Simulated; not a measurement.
**CH3AlOS: Born-Oppenheimer dynamics**

What does CH3AlOS do in its first 10 fs at constant energy, with the temperature set to 300 K?

Method: BLYP/6-31G* with D3(BJ) dispersion; program: unnamed code, Gaussian basis.

### Step 1. The geometry

The geometry comes from an earlier relaxation with PBE0-D4 in a triple-zeta def2 set; it is a stationary point, not always the lowest conformer.

7 atoms, charge 0, spin multiplicity 1.

Atoms are counted from 1 here; the program's logs count them from 0.

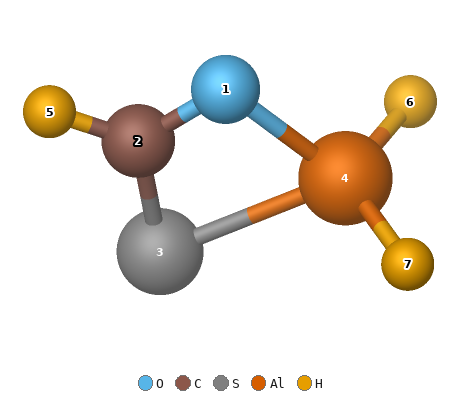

The geometry (oxygen blue, carbon brown, sulfur grey, aluminium orange, hydrogen amber); atoms are numbered from 1 in the order of the file.

### Step 2. Dynamics

Input file in.yaml:

```yaml
crystal:
  periodic: [false, false, false]
  atoms:
    - {symbol: O, position_ang: [0.972202, 0.062941, 0.573227]}
    - {symbol: C, position_ang: [0.851144, -0.969787, -0.143887]}
    - {symbol: S, position_ang: [-0.540851, -1.197117, -1.058387]}
    - {symbol: Al, position_ang: [-0.697284, 0.853510, 0.145497]}
    - {symbol: H, position_ang: [1.667186, -1.698666, -0.150516]}
    - {symbol: H, position_ang: [-1.691617, 0.763666, 1.369611]}
    - {symbol: H, position_ang: [-0.499579, 2.117352, -0.781244]}
basis:
  gaussian: {orbitals: "6-31G*"}
hamiltonian: {xc: {name: BLYP}, dispersion: d3bj}
md: {timestep: 0.5 fs, n_steps: 20, ensemble: nve, temperature: 300, initial_velocities: maxwell_boltzmann, seed: 959}
```

The run is started by

```console
$ dft run in.yaml --threads 2 --pin off --events-out ev --progress --plain --max-ram 4352MiB
```

The log of the run, shortened:

```text
Functional definition: BLYP
  name "BLYP"
  cite "Becke, Phys. Rev. A 38, 3098 (1988) doi:10.1103/PhysRevA.38.3098"
  cite "Lee, Yang & Parr, Phys. Rev. B 37, 785 (1988) doi:10.1103/PhysRevB.37.785"
[...]
848 factors; their error is unknown
[...]
mean field -20564.57926332 eV, -755.7343487545 hartree, gradient 5.7e-5 eV, S^2 0.000000; 0 other end points of the search recorded, 0 dependent functions left out
[...]
reference -20564.57960362 eV, -755.7343612604 hartree; 23, 23 occupied and 51, 51 virtual orbitals, 848 factors
md step     0: t =     0.00 fs  T =   300.0 K  F+E_penalty+E_count = -20564.91343366 eV  E_kin = 0.193890 eV  conserved = -20564.71954366 eV  (26 SCF iters)
[...]
md step     5: t =     2.50 fs  T =   219.1 K  F+E_penalty+E_count = -20564.86057864 eV  E_kin = 0.141587 eV  conserved = -20564.71899171 eV  (32 SCF iters)
[...]
md step    10: t =     5.00 fs  T =   124.8 K  F+E_penalty+E_count = -20564.79932159 eV  E_kin = 0.080665 eV  conserved = -20564.71865649 eV  (31 SCF iters)
[...]
md step    15: t =     7.50 fs  T =   200.6 K  F+E_penalty+E_count = -20564.84858699 eV  E_kin = 0.129632 eV  conserved = -20564.71895481 eV  (33 SCF iters)
[...]
md step    19: t =     9.50 fs  T =   282.2 K  F+E_penalty+E_count = -20564.90180344 eV  E_kin = 0.182404 eV  conserved = -20564.71939959 eV  (33 SCF iters)
[...]
md step    20: t =    10.00 fs  T =   285.6 K  F+E_penalty+E_count = -20564.90405598 eV  E_kin = 0.184566 eV  conserved = -20564.71949005 eV  (28 SCF iters)
Total energy: -20564.90439575 eV, -755.7462971511 hartree
Atom 0 at     0.972893     0.084433     0.620231 Å, force     0.411713    -0.993514    -0.765617 eV/Å
Atom 1 at     0.889418    -0.976522    -0.151501 Å, force    -0.579240     1.232801     0.590756 eV/Å
Atom 2 at    -0.568458    -1.200755    -1.067107 Å, force     0.667317    -0.291041     0.006944 eV/Å
Atom 3 at    -0.685096     0.847473     0.130695 Å, force    -0.609057     0.366438     0.435015 eV/Å
Atom 4 at     1.757736    -1.635424    -0.160668 Å, force     0.112376    -0.412313    -0.126060 eV/Å
Atom 5 at    -1.648102     0.693770     1.392253 Å, force    -0.058273     0.081098    -0.068255 eV/Å
Atom 6 at    -0.548851     2.140440    -0.775497 Å, force     0.055164     0.016531    -0.072783 eV/Å
Dipole moment:     0.244312    -0.250674    -0.095210 e Å
```

Wall time 14 s (2 threads of Intel Xeon 6975P-C, shared host).

### Step 3. Frames and traces

Step by step, with energies from the first frame:

```
time (fs)  T (K)  potential (meV)  conserved (meV)  Al4–H6 (Å)
      0.0    300              0.0             0.00       1.580
      0.5    302             -1.3             0.04       1.603
      1.0    293              4.9             0.14       1.626
      1.5    274             17.3             0.27       1.647
      2.0    248             34.0             0.41       1.667
      2.5    219             52.9             0.55       1.685
      3.0    190             71.7             0.68       1.701
      3.5    164             88.5             0.78       1.713
      4.0    144            101.8             0.84       1.723
      4.5    130            110.6             0.88       1.729
      5.0    125            114.1             0.89       1.731
      5.5    127            112.4             0.87       1.731
      6.0    138            105.7             0.82       1.727
      6.5    154             94.9             0.76       1.719
      7.0    176             80.8             0.68       1.709
      7.5    201             64.8             0.59       1.695
      8.0    226             48.3             0.49       1.679
      8.5    250             32.8             0.38       1.660
      9.0    269             20.0             0.26       1.639
      9.5    282             11.6             0.14       1.617
     10.0    286              9.4             0.05       1.595
```

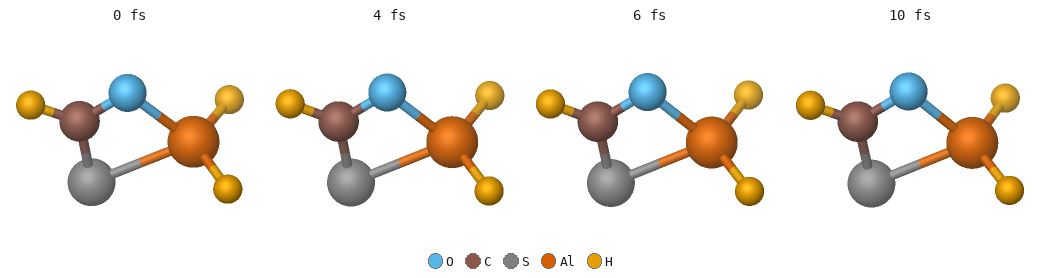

Four frames; sticks are those of the first frame.

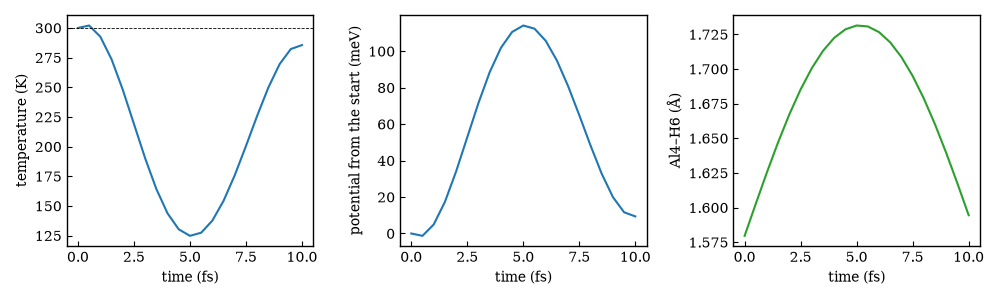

Temperature (the set value dashed), potential energy and the bond that swings most.

Positions (Å) and forces (eV/Å) at 10.0 fs:

```xyz
7

O     0.973    0.084    0.620    0.412   -0.994   -0.766
C     0.889   -0.977   -0.152   -0.579    1.233    0.591
S    -0.568   -1.201   -1.067    0.667   -0.291    0.007
Al   -0.685    0.847    0.131   -0.609    0.366    0.435
H     1.758   -1.635   -0.161    0.112   -0.412   -0.126
H    -1.648    0.694    1.392   -0.058    0.081   -0.068
H    -0.549    2.140   -0.775    0.055    0.017   -0.073
```

### Step 4. Summary of results

| quantity | value |
| --- | --- |
| length | 20 steps of 0.5 fs |
| temperature, first and last frame | 300, 286 K |
| temperature, second half | mean 203 K, from 125 to 286 K |
| swing of the potential | 115 meV |
| largest change of the conserved energy | 0.89 meV |
| range of Al4–H6 | 1.580 to 1.731 Å |

In words: The temperature starts at 300 K and ranges from 125 to 302 K; in so small a system it swings widely. The conserved energy moves by 0.89 meV, 0.8 % of the potential's swing, so the step is short enough for this stretch. Al4–H6 swings most, by 0.15 Å; no bond breaks. A run of 10 fs gives no averages.
